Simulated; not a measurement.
# Relaxation around a Cl vacancy in AlCl₃

A Cl vacancy in AlCl₃, a crystal with space group C2/m: charge state +1, in a supercell of 63 atoms. The atoms were relaxed with PBEsol.

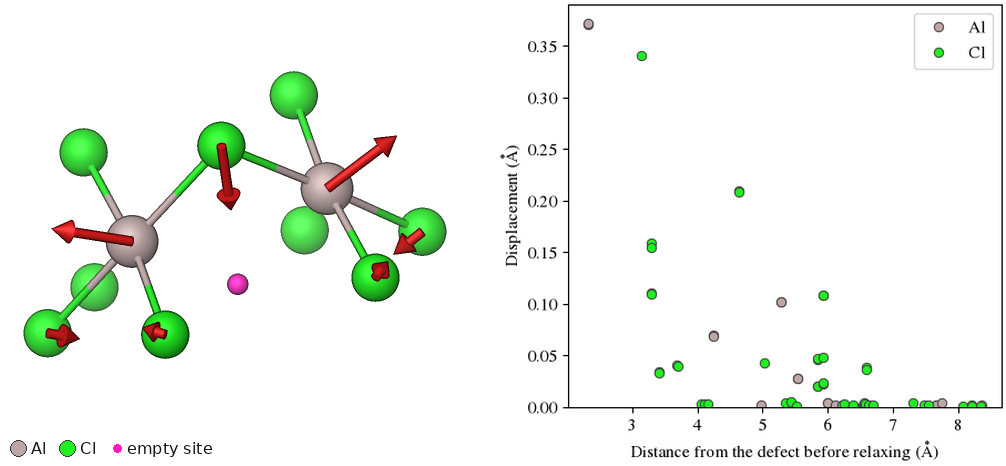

Left: the surroundings of the defect before relaxing, with arrows 4 times as long as the displacements. Right: how far each atom moves.

The nearest neighbours of the empty site are two Al. Their distance from it grows from 2.32 to 2.68 Å on average. One Cl from farther out comes as near as that, 2.80 Å away. The largest displacement is 0.37 Å; beyond 5.9 Å, half the shortest distance between a defect and its periodic image, no atom moves by more than 0.04 Å.

Cost of the run (relaxation of atoms, PBEsol, Al16Cl47, 63 atoms, charge +1, k-mesh 1×1×1, cutoff 420 eV): 26 s of wall time on 4 threads of Intel Xeon Platinum 8488C (Sapphire Rapids), shared host.
